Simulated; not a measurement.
# MgMe2 (C2H6Mg): one molecule under many settings

How do the results and run time of MgMe2 (C2H6Mg) respond when the settings are drawn wide?

Computed with an electronic-structure code, Gaussian basis. Level: the settings change from run to run.

### 1 The geometry

An earlier B3LYP-D4 in a triple-zeta def2 set relaxation fixed the geometry.

9 atoms, charge 0, spin multiplicity 1.

Atoms are counted from 1 here; the program's logs count them from 0.

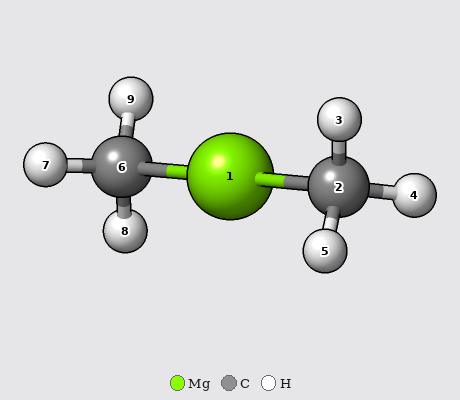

The structure; magnesium green, carbon grey, hydrogen white; atoms are numbered from 1 in the order of the file.

### 2 PBE0/def2-SVPD

in.yaml reads:

```yaml
crystal:
  periodic: [false, false, false]
  atoms:
    - {symbol: Mg, position_ang: [0.003531, 0.004040, 0.000026]}
    - {symbol: C, position_ang: [-0.003118, -0.014240, 2.093835]}
    - {symbol: H, position_ang: [-0.434670, 0.902285, 2.508318]}
    - {symbol: H, position_ang: [1.007309, -0.106554, 2.504374]}
    - {symbol: H, position_ang: [-0.587321, -0.850796, 2.490219]}
    - {symbol: C, position_ang: [0.003884, 0.015124, -2.093826]}
    - {symbol: H, position_ang: [-1.012561, 0.017693, -2.500054]}
    - {symbol: H, position_ang: [0.510601, -0.863682, -2.505019]}
    - {symbol: H, position_ang: [0.512344, 0.896151, -2.497863]}
basis:
  gaussian: {orbitals: def2-SVPD}
hamiltonian: {xc: {name: PBE0}}
scf: {omitted_lower_state_checks: [starts]}
output: {forces: true}
```

Run with:

```bash
dft run in.yaml --threads 4 --pin off --events-out ev --progress --plain --max-ram 3916MiB
```

Standard output:

```text
Functional definition: PBE0
  name "PBE0"
  cite "Adamo & Barone, J. Chem. Phys. 110, 6158 (1999) doi:10.1063/1.478522"
  cite "Perdew, Burke & Ernzerhof, Phys. Rev. Lett. 77, 3865 (1996) doi:10.1103/PhysRevLett.77.3865"
  parent pbe
  parameter a = 0.25
  parameter kappa = 0.804
  parameter beta = 0.06672455060314922
  exchange = (1 - a)*pbe_x(kappa = kappa, mu = beta*pi^2/3) + a*exact_x
  correlation = pbe_c(beta = beta)
these checks for a lower state are left out or cut short: starts
930 factors; their error is unknown
mean field evaluation 1: about -7595.9291 eV, gradient 6.5e1 eV
mean field evaluation 2: about -7589.5107 eV, gradient 7.6e1 eV
mean field evaluation 4: about -7606.8131 eV, gradient 3.8e-1 eV
mean field evaluation 8: about -7606.8564 eV, gradient 3.5e-3 eV
mean field -7606.85637475 eV, -279.5468156595 hartree, gradient 6.4e-5 eV, S^2 0.000000; 0 other end points of the search recorded, 0 dependent functions left out
the calculation of the forces begins
reference -7606.85642484 eV, -279.5468175005 hartree; 15, 15 occupied and 94, 94 virtual orbitals, 930 factors
Total energy: -7606.85642484 eV, -279.5468175005 hartree
Atom 0 at     0.003531     0.004040     0.000026 Å, force    -0.001099    -0.001229     0.000172 eV/Å
Atom 1 at    -0.003118    -0.014240     2.093835 Å, force     0.000698     0.002616    -0.356361 eV/Å
Atom 2 at    -0.434670     0.902285     2.508318 Å, force    -0.110064     0.234031     0.136267 eV/Å
Atom 3 at     1.007309    -0.106554     2.504374 Å, force     0.258282    -0.023803     0.135220 eV/Å
Atom 4 at    -0.587321    -0.850796     2.490219 Å, force    -0.148443    -0.212566     0.132203 eV/Å
Atom 5 at     0.003884     0.015124    -2.093826 Å, force    -0.000382    -0.002118     0.356254 eV/Å
Atom 6 at    -1.012561     0.017693    -2.500054 Å, force    -0.258474     0.000883    -0.134624 eV/Å
Atom 7 at     0.510601    -0.863682    -2.505019 Å, force     0.129370    -0.223514    -0.135779 eV/Å
Atom 8 at     0.512344     0.896151    -2.497863 Å, force     0.130112     0.225702    -0.133353 eV/Å
Dipole moment:     0.001677     0.001910     0.000008 e Å
Checks for a lower state left out: starts
```

It took 1.5 s on 4 threads of Intel Xeon at 2.70GHz, shared host.

Largest force 0.356 eV/Å, dipole 0.01 D.

### 3 PBE0/def2-TZVP

This run has atoms shaken by 0.08 Å, a grid of angular degree 47, D3(BJ) with three-body dispersion.

in.yaml reads:

```yaml
crystal:
  periodic: [false, false, false]
  atoms:
    - {symbol: Mg, position_ang: [0.073788, -0.098669, 0.123197]}
    - {symbol: C, position_ang: [0.072050, -0.020978, 1.985768]}
    - {symbol: H, position_ang: [-0.562451, 1.052262, 2.487229]}
    - {symbol: H, position_ang: [1.024932, -0.138887, 2.511333]}
    - {symbol: H, position_ang: [-0.541408, -0.892028, 2.474312]}
    - {symbol: C, position_ang: [0.030865, 0.129836, -2.037046]}
    - {symbol: H, position_ang: [-1.169840, -0.114723, -2.503389]}
    - {symbol: H, position_ang: [0.420559, -0.847706, -2.415519]}
    - {symbol: H, position_ang: [0.406539, 0.987409, -2.457499]}
basis:
  gaussian: {orbitals: def2-TZVP, final_grid: {core_spheres: 20, valence_spheres: 16, degree: 47}}
hamiltonian: {xc: {name: PBE0}, dispersion: d3bjatm}
output: {forces: true}
```

Launched as before.

Standard output:

```text
Functional definition: PBE0
  name "PBE0"
  cite "Adamo & Barone, J. Chem. Phys. 110, 6158 (1999) doi:10.1063/1.478522"
  cite "Perdew, Burke & Ernzerhof, Phys. Rev. Lett. 77, 3865 (1996) doi:10.1103/PhysRevLett.77.3865"
  parent pbe
  parameter a = 0.25
  parameter kappa = 0.804
  parameter beta = 0.06672455060314922
  exchange = (1 - a)*pbe_x(kappa = kappa, mu = beta*pi^2/3) + a*exact_x
  correlation = pbe_c(beta = beta)
912 factors; their error is unknown
mean field evaluation 1: about -7596.5819 eV, gradient 7.3e1 eV
mean field evaluation 2: about -7586.9180 eV, gradient 8.5e1 eV
mean field evaluation 4: about -7609.1541 eV, gradient 3.7e0 eV
mean field evaluation 8: about -7609.1865 eV, gradient 1.4e-2 eV
mean field evaluation 16: about -7609.2003 eV, gradient 6.9e-6 eV
mean field -7609.20027823 eV, -279.6329525238 hartree, gradient 6.9e-6 eV, S^2 0.000000; 0 other end points of the search recorded, 0 dependent functions left out
the calculation of the forces begins
reference -7609.20031815 eV, -279.6329539909 hartree; 15, 15 occupied and 115, 115 virtual orbitals, 912 factors
Total energy: -7609.30649796 eV, -279.6368560269 hartree
Atom 0 at     0.073788    -0.098669     0.123197 Å, force    -0.201201     0.386105    -4.101245 eV/Å
Atom 1 at     0.072050    -0.020978     1.985768 Å, force    -2.844435     1.187089     5.579802 eV/Å
Atom 2 at    -0.562451     1.052262     2.487229 Å, force     2.118901    -3.178283    -1.468048 eV/Å
Atom 3 at     1.024932    -0.138887     2.511333 Å, force     0.040638     0.487697     0.116639 eV/Å
Atom 4 at    -0.541408    -0.892028     2.474312 Å, force     0.754899     1.415433    -0.834988 eV/Å
Atom 5 at     0.030865     0.129836    -2.037046 Å, force    -4.583016    -4.400564     0.618004 eV/Å
Atom 6 at    -1.169840    -0.114723    -2.503389 Å, force     3.146974     1.290477     1.493199 eV/Å
Atom 7 at     0.420559    -0.847706    -2.415519 Å, force     0.585782     0.975466    -0.052282 eV/Å
Atom 8 at     0.406539     0.987409    -2.457499 Å, force     0.981458     1.836579    -1.351080 eV/Å
Dipole moment:     0.073824    -0.188990     0.149197 e Å
```

Wall time 2.3 s (4 threads of Intel Xeon at 2.70GHz, shared host).

Largest force 6.384 eV/Å, dipole 1.21 D.

### 4 wB97X/cc-pVDZ

Set apart from the defaults: atoms shaken by 0.15 Å.

in.yaml reads:

```yaml
crystal:
  periodic: [false, false, false]
  atoms:
    - {symbol: Mg, position_ang: [-0.304874, 0.103950, -0.090670]}
    - {symbol: C, position_ang: [-0.017978, 0.082762, 1.955341]}
    - {symbol: H, position_ang: [-0.406431, 1.002999, 2.399784]}
    - {symbol: H, position_ang: [1.129566, -0.282352, 2.321155]}
    - {symbol: H, position_ang: [-0.799310, -1.033396, 2.457180]}
    - {symbol: C, position_ang: [-0.198219, 0.169645, -1.823325]}
    - {symbol: H, position_ang: [-0.869045, 0.037545, -2.395515]}
    - {symbol: H, position_ang: [0.460444, -0.921083, -2.531744]}
    - {symbol: H, position_ang: [0.471507, 0.882960, -2.447708]}
basis:
  gaussian: {orbitals: cc-pVDZ}
hamiltonian: {xc: {name: wB97X}}
output: {forces: true}
```

The command is unchanged.

Standard output:

```text
Functional definition: wB97X
  name "wB97X"
  cite "Chai & Head-Gordon, J. Chem. Phys. 128, 084106 (2008) doi:10.1063/1.2834918"
  cite "Becke, J. Chem. Phys. 107, 8554 (1997) doi:10.1063/1.475007"
  parameter omega = 0.3/bohr
  parameter cx = 0.157706
  parameter cx1 = 0.726479
  parameter cx2 = 1.04760
  parameter cx3 = -5.70635
  parameter cx4 = 13.2794
  parameter css1 = -4.33879
  parameter css2 = 18.2308
  parameter css3 = -31.7430
  parameter css4 = 17.2901
  parameter cos1 = 2.37031
  parameter cos2 = -11.3995
  parameter cos3 = 6.58405
  parameter cos4 = -3.78132
  # The coefficients of nought are those of the uniform gas.
  exchange = spin_sum(e_x_unif_sr(omega)*poly(b97_u_x, 1 - cx, cx1, cx2, cx3, cx4)) + cx*exact_x_sr(omega)
      + exact_x_lr(omega)
  correlation = spin_sum(e_c_pw_same_spin*poly(b97_u_same, 1, css1, css2, css3, css4))
      + integral(e_c_pw_opposite_spin*poly(b97_u_opposite, 1, cos1, cos2, cos3, cos4))
687 factors; integrals over basis functions are off by at most 1.0e-3 eV
262 factors; integrals over basis functions are off by at most 4.0e-5 eV
mean field evaluation 1: about -7604.9908 eV, gradient 4.4e1 eV
mean field evaluation 2: about -7606.7372 eV, gradient 3.5e1 eV
mean field evaluation 4: about -7610.0715 eV, gradient 4.5e-1 eV
mean field evaluation 8: about -7610.0726 eV, gradient 7.6e-2 eV
mean field evaluation 16: about -7610.0726 eV, gradient 4.3e-5 eV
mean field -7610.07258623 eV, -279.6650092516 hartree, gradient 4.3e-5 eV, S^2 0.000000; 0 other end points of the search recorded, 0 dependent functions left out
the calculation of the forces begins
reference -7610.07254478 eV, -279.6650077283 hartree; 15, 15 occupied and 61, 61 virtual orbitals, 687 factors
Total energy: -7610.07254478 eV, -279.6650077283 hartree
Atom 0 at    -0.304874     0.103950    -0.090670 Å, force     0.118557    -0.504350     6.705888 eV/Å
Atom 1 at    -0.017978     0.082762     1.955341 Å, force     0.556310    -4.889067     1.670071 eV/Å
Atom 2 at    -0.406431     1.002999     2.399784 Å, force     0.202711     0.001189     0.817049 eV/Å
Atom 3 at     1.129566    -0.282352     2.321155 Å, force    -3.175606     1.407264    -0.765946 eV/Å
Atom 4 at    -0.799310    -1.033396     2.457180 Å, force     2.252354     3.614352    -1.406856 eV/Å
Atom 5 at    -0.198219     0.169645    -1.823325 Å, force    13.355395    -0.529875    -2.787330 eV/Å
Atom 6 at    -0.869045     0.037545    -2.395515 Å, force   -10.865685    -1.371691    -8.307301 eV/Å
Atom 7 at     0.460444    -0.921083    -2.531744 Å, force    -1.524726     2.627556     2.789134 eV/Å
Atom 8 at     0.471507     0.882960    -2.447708 Å, force    -0.919310    -0.355377     1.285290 eV/Å
Dipole moment:    -0.199416     0.085283    -0.239158 e Å
```

It took 2.7 s on 4 threads of Intel Xeon at 2.70GHz, shared host.

Largest force 13.746 eV/Å, dipole 1.55 D.

### 5 The runs in one table

```
         level  charge  multiplicity  geometry  functions  energy (eV)   time
PBE0/def2-SVPD       0             1   relaxed        109    -7606.856  1.5 s
PBE0/def2-TZVP       0             1    shaken        130    -7609.306  2.3 s
 wB97X/cc-pVDZ       0             1    shaken         76    -7610.073  2.7 s
```

### 6 Summary of results

| quantity | value |
| --- | --- |
| runs | 3 |
| quickest | PBE0/def2-SVPD, 1.5 s |
| slowest | wB97X/cc-pVDZ, 2.7 s |

The runs differ in state or geometry as well as level, so their energies can't be set against each other. The times lie within a factor of two. At the B3LYP-D4/def2-TZVP geometry and in the same state, runs without warnings or point charges leave forces up to 0.36 eV/Å (PBE0/def2-SVPD), against 13.7 eV/Å where the atoms were moved.
